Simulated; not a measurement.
# Lu on the Si site in Si₃N₄: how the atoms around it move

Lu on the Si site in Si₃N₄, a crystal with space group P6₃/m: charge state −1, in a supercell of 126 atoms. The atoms were relaxed with PBEsol.

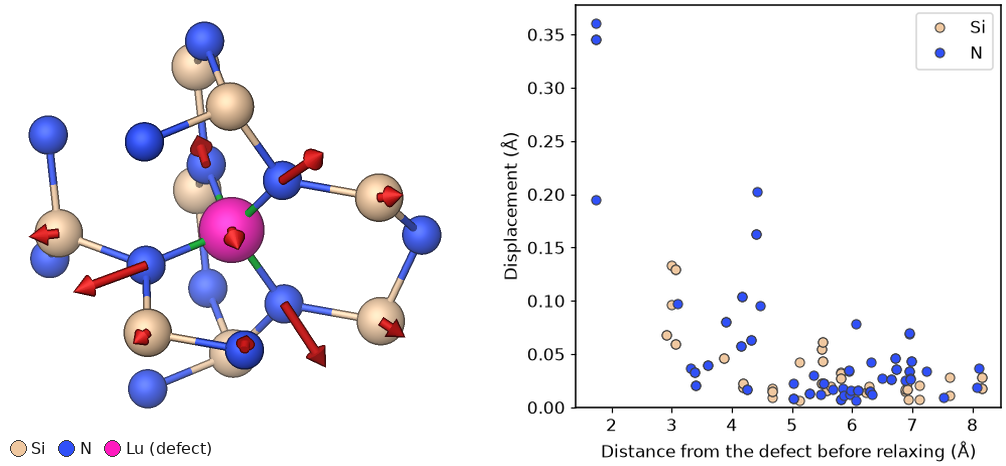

Left: the surroundings of the defect before relaxing, with arrows 4 times as long as the displacements. Right: how far each other atom moves.

The nearest neighbours of the Lu atom are four N. Their distance from it grows from 1.74 to 2.05 Å on average. Lu itself leaves the site's centre by 0.13 Å. The largest displacement of another atom is 0.36 Å; beyond 4.4 Å, half the shortest distance between a defect and its periodic image, no atom moves by more than 0.21 Å.

Run time: 2.5 min on 4 threads of Intel Xeon Platinum 8259CL at 2.50GHz (Skylake/Cascade Lake), shared host (relaxation of atoms, PBEsol, LuSi53N72, 126 atoms, charge -1, k-mesh 1×1×1, cutoff 420 eV).
